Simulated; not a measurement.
# TiNH₂+ (quintet): wB97M-V, B2PLYP, RPA-PBE over vertical gaps between states and displaced geometries, def2-SVP

Aim: run TiNH₂+ (quintet) with these functionals over vertical gaps between states and displaced geometries, and hold them against the top wave-function level at the same points.

Method: def2-SVP, all electrons in the functionals, frozen cores in the correlation of double hybrids and RPA; program: unnamed code, Gaussian basis.

To be run: wB97M-V, B2PLYP, RPA-PBE, at charge 1, quintet; charge 1, triplet; charge 1, septet; displaced geometry v1; displaced geometry v2.

25 further runs of the same task are left out: 11 for a known fault of the program, 5 that didn't finish, 9 set aside as unsound or not needed. Runs told in other sessions of the task aren't counted.

**1. The system**

The geometry is a PBE0/def2-TZVP stationary point (not a proven minimum).

4 atoms, charge 1, spin multiplicity 5.

Atoms are counted from 1 here; the program's logs count them from 0.

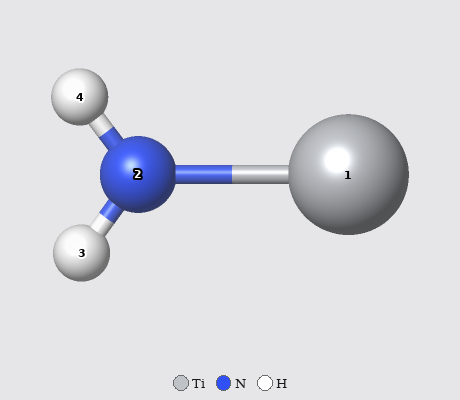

The geometry (titanium light grey, nitrogen blue, hydrogen white); atoms are numbered from 1 in the order of the file.

No dispersion term is added; wB97M-V holds VV10 nonlocal correlation.

The geometry shown and the zero of energy belong to the point charge 1, quintet. The yardstick, UCCSD(T), and other wave-function levels (R restricted, U unrestricted, valence and pair active spaces) come from earlier runs.

**2. wB97M-V, charge 1, quintet**

Contents of in.yaml:

```yaml
crystal:
  periodic: [false, false, false]
  atoms:
    - {symbol: Ti, position_ang: [0.000000, -0.000006, 0.574128]}
    - {symbol: N, position_ang: [0.000000, -0.000668, -1.638816]}
    - {symbol: H, position_ang: [0.000000, 0.829097, -2.237756]}
    - {symbol: H, position_ang: [0.000000, -0.819548, -2.253941]}
basis:
  gaussian: {orbitals: def2-SVP}
total_charge: 1
magnetization: {spin_polarized: true, initial_magnetization: 4}
hamiltonian: {xc: {name: wB97M-V}}
output: {orbitals: {seedname: orbitals}}
```

Run with:

```bash
$ dft run in.yaml --threads 1 --pin off --events-out ev --progress --plain --max-ram 2393MiB
```

Output (excerpt; [...] marks lines left out):

```text
Functional definition: wB97M-V
  name "wB97M-V"
  cite "Mardirossian & Head-Gordon, J. Chem. Phys. 144, 214110 (2016) doi:10.1063/1.4952647"
  cite "Becke, J. Chem. Phys. 107, 8554 (1997) doi:10.1063/1.475007"
  cite "Vydrov & Van Voorhis, J. Chem. Phys. 133, 244103 (2010) doi:10.1063/1.3521275"
  # Of w^i u^j: cxij and so on, Table III.
[...]
  gx(w, u) = 1 - cx + cx01*u + cx10*w
  gss(w, u) = css00 + css04*u^4 + css10*w + css20*w^2 + css43*w^4*u^3
  gos(w, u) = cos00 + cos10*w + (cos20 + cos21*u)*w^2 + (cos60 + cos61*u)*w^6
[...]
      + integral(e_c_pw_mod_opposite_spin*gos(b97_w_opposite, b97_u_opposite)) + vv10(b, c)
597 factors; integrals over basis functions are off by at most 1.5e-3 eV
134 factors; integrals over basis functions are off by at most 3.1e-4 eV
[...]
mean field -24621.44204370 eV, -904.8213060932 hartree, gradient 3.9e-6 eV, S^2 6.003009; 4 other end points of the search recorded, 0 dependent functions left out
reference -24621.44209204 eV, -904.8213078698 hartree; 17, 13 occupied and 38, 42 virtual orbitals, 597 factors
Total energy: -24621.44209204 eV, -904.8213078698 hartree
```

Run time: 47 s. Hardware: 1 thread of Arm Neoverse V2, shared host; peak memory 0.28 GiB.

From the report: ⟨S²⟩ of the determinant 6.003 (pure quintet: 6.00).

**3. wB97M-V, charge 1, triplet**

Edit in.yaml of step 2 so:

```diff
@@ -10,3 +10,3 @@
 total_charge: 1
-magnetization: {spin_polarized: true, initial_magnetization: 4}
+magnetization: {spin_polarized: true, initial_magnetization: 2}
 hamiltonian: {xc: {name: wB97M-V}}
```

Launched as before.

Output (excerpt; [...] marks lines left out):

```text
Functional definition: wB97M-V
  name "wB97M-V"
  cite "Mardirossian & Head-Gordon, J. Chem. Phys. 144, 214110 (2016) doi:10.1063/1.4952647"
  cite "Becke, J. Chem. Phys. 107, 8554 (1997) doi:10.1063/1.475007"
  cite "Vydrov & Van Voorhis, J. Chem. Phys. 133, 244103 (2010) doi:10.1063/1.3521275"
  # Of w^i u^j: cxij and so on, Table III.
[...]
  gx(w, u) = 1 - cx + cx01*u + cx10*w
  gss(w, u) = css00 + css04*u^4 + css10*w + css20*w^2 + css43*w^4*u^3
  gos(w, u) = cos00 + cos10*w + (cos20 + cos21*u)*w^2 + (cos60 + cos61*u)*w^6
[...]
      + integral(e_c_pw_mod_opposite_spin*gos(b97_w_opposite, b97_u_opposite)) + vv10(b, c)
597 factors; integrals over basis functions are off by at most 1.5e-3 eV
134 factors; integrals over basis functions are off by at most 3.1e-4 eV
[...]
mean field -24622.55950211 eV, -904.8623719324 hartree, gradient 4.6e-6 eV, S^2 2.110111; 4 other end points of the search recorded, 0 dependent functions left out
reference -24622.55955816 eV, -904.8623739922 hartree; 16, 14 occupied and 39, 41 virtual orbitals, 597 factors
Total energy: -24622.55955816 eV, -904.8623739922 hartree
```

Run time: 27 s. Hardware: 1 thread of Arm Neoverse V2, shared host; peak memory 0.27 GiB.

From the report: ⟨S²⟩ of the determinant 2.110 (pure triplet: 2.00).

From charge 1, quintet: -25.8 kcal/mol.

**4. wB97M-V, charge 1, septet**

Edit in.yaml of step 3 so:

```diff
@@ -10,3 +10,3 @@
 total_charge: 1
-magnetization: {spin_polarized: true, initial_magnetization: 2}
+magnetization: {spin_polarized: true, initial_magnetization: 6}
 hamiltonian: {xc: {name: wB97M-V}}
```

The command is unchanged.

Output (excerpt; [...] marks lines left out):

```text
Functional definition: wB97M-V
  name "wB97M-V"
  cite "Mardirossian & Head-Gordon, J. Chem. Phys. 144, 214110 (2016) doi:10.1063/1.4952647"
  cite "Becke, J. Chem. Phys. 107, 8554 (1997) doi:10.1063/1.475007"
  cite "Vydrov & Van Voorhis, J. Chem. Phys. 133, 244103 (2010) doi:10.1063/1.3521275"
  # Of w^i u^j: cxij and so on, Table III.
[...]
  gx(w, u) = 1 - cx + cx01*u + cx10*w
  gss(w, u) = css00 + css04*u^4 + css10*w + css20*w^2 + css43*w^4*u^3
  gos(w, u) = cos00 + cos10*w + (cos20 + cos21*u)*w^2 + (cos60 + cos61*u)*w^6
[...]
      + integral(e_c_pw_mod_opposite_spin*gos(b97_w_opposite, b97_u_opposite)) + vv10(b, c)
597 factors; integrals over basis functions are off by at most 1.5e-3 eV
134 factors; integrals over basis functions are off by at most 3.1e-4 eV
[...]
mean field -24612.34502068 eV, -904.4869966634 hartree, gradient 8.3e-6 eV, S^2 12.004852; 4 other end points of the search recorded, 0 dependent functions left out
reference -24612.34507564 eV, -904.4869986832 hartree; 18, 12 occupied and 37, 43 virtual orbitals, 597 factors
Total energy: -24612.34507564 eV, -904.4869986832 hartree
```

Wall time 46 s (1 thread of Arm Neoverse V2, shared host); peak memory 0.28 GiB.

From the report: ⟨S²⟩ of the determinant 12.005 (pure septet: 12.00).

From charge 1, quintet: +209.8 kcal/mol.

**5. wB97M-V, displaced geometry v1**

Contents of in.yaml:

```yaml
crystal:
  periodic: [false, false, false]
  atoms:
    - {symbol: Ti, position_ang: [0.000317, 0.003162, 0.577799]}
    - {symbol: N, position_ang: [-0.000516, -0.013642, -1.646298]}
    - {symbol: H, position_ang: [0.047448, 0.875433, -2.287851]}
    - {symbol: H, position_ang: [-0.055329, -0.836027, -2.274234]}
basis:
  gaussian: {orbitals: def2-SVP}
total_charge: 1
magnetization: {spin_polarized: true, initial_magnetization: 4}
hamiltonian: {xc: {name: wB97M-V}}
output: {forces: true, orbitals: {seedname: orbitals}}
```

The command is unchanged.

Output (excerpt; [...] marks lines left out):

```text
Functional definition: wB97M-V
  name "wB97M-V"
  cite "Mardirossian & Head-Gordon, J. Chem. Phys. 144, 214110 (2016) doi:10.1063/1.4952647"
  cite "Becke, J. Chem. Phys. 107, 8554 (1997) doi:10.1063/1.475007"
  cite "Vydrov & Van Voorhis, J. Chem. Phys. 133, 244103 (2010) doi:10.1063/1.3521275"
  # Of w^i u^j: cxij and so on, Table III.
[...]
  gx(w, u) = 1 - cx + cx01*u + cx10*w
  gss(w, u) = css00 + css04*u^4 + css10*w + css20*w^2 + css43*w^4*u^3
  gos(w, u) = cos00 + cos10*w + (cos20 + cos21*u)*w^2 + (cos60 + cos61*u)*w^6
[...]
      + integral(e_c_pw_mod_opposite_spin*gos(b97_w_opposite, b97_u_opposite)) + vv10(b, c)
597 factors; integrals over basis functions are off by at most 1.1e-3 eV
135 factors; integrals over basis functions are off by at most 3.0e-4 eV
[...]
mean field -24621.36270370 eV, -904.8183904020 hartree, gradient 7.9e-10 eV, S^2 6.003377; 6 other end points of the search recorded, 0 dependent functions left out
[...]
reference -24621.36275207 eV, -904.8183921796 hartree; 17, 13 occupied and 38, 42 virtual orbitals, 597 factors
Total energy: -24621.36275207 eV, -904.8183921796 hartree
Atom 0 at     0.000317     0.003162     0.577799 Å, force     0.002635    -0.011904     0.077795 eV/Å
Atom 1 at    -0.000516    -0.013642    -1.646298 Å, force     0.073573     1.667119    -1.426802 eV/Å
Atom 2 at     0.047448     0.875433    -2.287851 Å, force    -0.098103    -1.906070     1.254452 eV/Å
Atom 3 at    -0.055329    -0.836027    -2.274234 Å, force     0.021895     0.250855     0.094555 eV/Å
Dipole moment:    -0.001562     0.010919    -0.184741 e Å
```

Wall time 2.2 min (1 thread of Arm Neoverse V2, shared host); peak memory 0.3 GiB.

From the report: ⟨S²⟩ of the determinant 6.003 (pure quintet: 6.00).

From charge 1, quintet: +1.8 kcal/mol.

**6. wB97M-V, displaced geometry v2**

Contents of in.yaml:

```yaml
crystal:
  periodic: [false, false, false]
  atoms:
    - {symbol: Ti, position_ang: [0.037619, -0.000211, 0.571191]}
    - {symbol: N, position_ang: [-0.127255, 0.007501, -1.630159]}
    - {symbol: H, position_ang: [-0.050634, 0.804842, -2.237280]}
    - {symbol: H, position_ang: [0.032474, -0.899072, -2.235251]}
basis:
  gaussian: {orbitals: def2-SVP}
total_charge: 1
magnetization: {spin_polarized: true, initial_magnetization: 4}
hamiltonian: {xc: {name: wB97M-V}}
output: {orbitals: {seedname: orbitals}}
```

Same command.

Output (excerpt; [...] marks lines left out):

```text
Functional definition: wB97M-V
  name "wB97M-V"
  cite "Mardirossian & Head-Gordon, J. Chem. Phys. 144, 214110 (2016) doi:10.1063/1.4952647"
  cite "Becke, J. Chem. Phys. 107, 8554 (1997) doi:10.1063/1.475007"
  cite "Vydrov & Van Voorhis, J. Chem. Phys. 133, 244103 (2010) doi:10.1063/1.3521275"
  # Of w^i u^j: cxij and so on, Table III.
[...]
  gx(w, u) = 1 - cx + cx01*u + cx10*w
  gss(w, u) = css00 + css04*u^4 + css10*w + css20*w^2 + css43*w^4*u^3
  gos(w, u) = cos00 + cos10*w + (cos20 + cos21*u)*w^2 + (cos60 + cos61*u)*w^6
[...]
      + integral(e_c_pw_mod_opposite_spin*gos(b97_w_opposite, b97_u_opposite)) + vv10(b, c)
598 factors; integrals over basis functions are off by at most 1.1e-3 eV
135 factors; integrals over basis functions are off by at most 3.0e-4 eV
[...]
mean field -24621.30406522 eV, -904.8162354776 hartree, gradient 6.5e-6 eV, S^2 6.003257; 6 other end points of the search recorded, 0 dependent functions left out
reference -24621.30411376 eV, -904.8162372612 hartree; 17, 13 occupied and 38, 42 virtual orbitals, 598 factors
Total energy: -24621.30411376 eV, -904.8162372612 hartree
```

Wall time 98 s (1 thread of Arm Neoverse V2, shared host); peak memory 0.28 GiB.

From the report: ⟨S²⟩ of the determinant 6.003 (pure quintet: 6.00).

From charge 1, quintet: +3.2 kcal/mol.

**7. B2PLYP, charge 1, quintet**

Contents of in.yaml:

```yaml
crystal:
  periodic: [false, false, false]
  atoms:
    - {symbol: Ti, position_ang: [0.000000, -0.000006, 0.574128]}
    - {symbol: N, position_ang: [0.000000, -0.000668, -1.638816]}
    - {symbol: H, position_ang: [0.000000, 0.829097, -2.237756]}
    - {symbol: H, position_ang: [0.000000, -0.819548, -2.253941]}
basis:
  gaussian: {orbitals: def2-SVP}
total_charge: 1
magnetization: {spin_polarized: true, initial_magnetization: 4}
hamiltonian: {xc: {name: B2PLYP}}
correlation: {electrons: outside_noble_gas}
```

Launched as before.

Output (excerpt; [...] marks lines left out):

```text
Functional definition: B2PLYP
  name "B2PLYP"
  cite "Grimme, J. Chem. Phys. 124, 034108 (2006) doi:10.1063/1.2148954"
  cite "Becke, Phys. Rev. A 38, 3098 (1988) doi:10.1103/PhysRevA.38.3098"
  cite "Lee, Yang & Parr, Phys. Rev. B 37, 785 (1988) doi:10.1103/PhysRevB.37.785"
[...]
597 factors; integrals over basis functions are off by at most 1.5e-3 eV
[...]
mean field -24613.87374350 eV, -904.5431761907 hartree, gradient 3.9e-10 eV, S^2 6.004819; 8 other end points of the search recorded, 0 dependent functions left out
10 core orbitals not correlated: weight in the atoms' cores, before any rotation towards them, 0.999 or more for the frozen orbitals, at most 0.000 for the correlated occupied ones
reference -24613.87387073 eV, -904.5431808662 hartree; 7, 3 occupied and 38, 42 virtual orbitals, 597 factors
second order -5.28558582 eV of doubles, -0.00000000 eV of singles
Total energy: -24615.30097890 eV, -904.5956261242 hartree
```

It took 45 s on 1 thread of Arm Neoverse V2, shared host.

From the report: ⟨S²⟩ of the determinant 6.005 (pure quintet: 6.00).

**8. B2PLYP, charge 1, triplet**

Edit in.yaml of step 7 so:

```diff
@@ -10,3 +10,3 @@
 total_charge: 1
-magnetization: {spin_polarized: true, initial_magnetization: 4}
+magnetization: {spin_polarized: true, initial_magnetization: 2}
 hamiltonian: {xc: {name: B2PLYP}}
```

Launched as before.

Output (excerpt; [...] marks lines left out):

```text
Functional definition: B2PLYP
  name "B2PLYP"
  cite "Grimme, J. Chem. Phys. 124, 034108 (2006) doi:10.1063/1.2148954"
  cite "Becke, Phys. Rev. A 38, 3098 (1988) doi:10.1103/PhysRevA.38.3098"
  cite "Lee, Yang & Parr, Phys. Rev. B 37, 785 (1988) doi:10.1103/PhysRevB.37.785"
[...]
597 factors; integrals over basis functions are off by at most 1.5e-3 eV
[...]
mean field -24614.43031361 eV, -904.5636297649 hartree, gradient 5.1e-8 eV, S^2 2.166462; 6 other end points of the search recorded, 0 dependent functions left out
10 core orbitals not correlated: weight in the atoms' cores, before any rotation towards them, 0.999 or more for the frozen orbitals, at most 0.000 for the correlated occupied ones
reference -24614.43046554 eV, -904.5636353483 hartree; 6, 4 occupied and 39, 41 virtual orbitals, 597 factors
second order -7.47497727 eV of doubles, -0.00000000 eV of singles
Total energy: -24616.44870940 eV, -904.6378044423 hartree
```

Wall time 17 s (1 thread of Arm Neoverse V2, shared host).

From the report: ⟨S²⟩ of the determinant 2.166 (pure triplet: 2.00).

From charge 1, quintet: -26.5 kcal/mol.

(Part 1 of 2 ends here.)
